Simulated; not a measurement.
# Spin-resolved density of states of MnI₂

MnI₂ in the trigonal space group P3̄m1, a = 4.160 Å and c = 6.820 Å. An LDA calculation by the program (a plane-wave cutoff of 420 eV and 6 × 6 × 4 k-points); the density of states was taken on 12 × 12 × 6 k-points. Moments: Mn 4.4 μB, on a single atom of the cell. Other orders can lie lower. The curves are smoothed (Gaussian, σ = 0.1 eV).

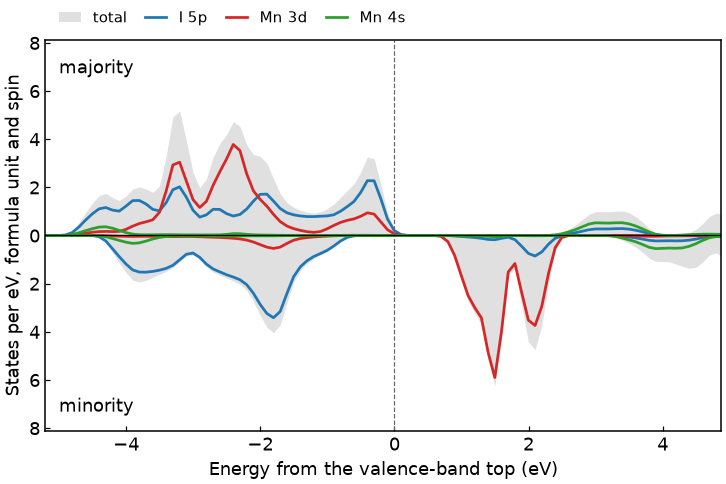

The net spin moment, the surplus of filled majority states, is 5.00 μB per formula unit. The gap is 0.9 eV wide, both spins counted. Averaged over filled and empty states, the Mn 3d states of the two spins are centred at −2.5 and 1.4 eV, an exchange splitting of 3.9 eV.

LDA as a rule gives too small a gap. The run has no spin–orbit coupling, which matters for I.

Cost of the run (SCF and DOS, LDA, spin-polarised, MnI2, 3 atoms, k-mesh 6×6×4, cutoff 420 eV, dense mesh 12×12×6): 6.5 s of wall time on 8 threads of Arm Neoverse V1, shared host.
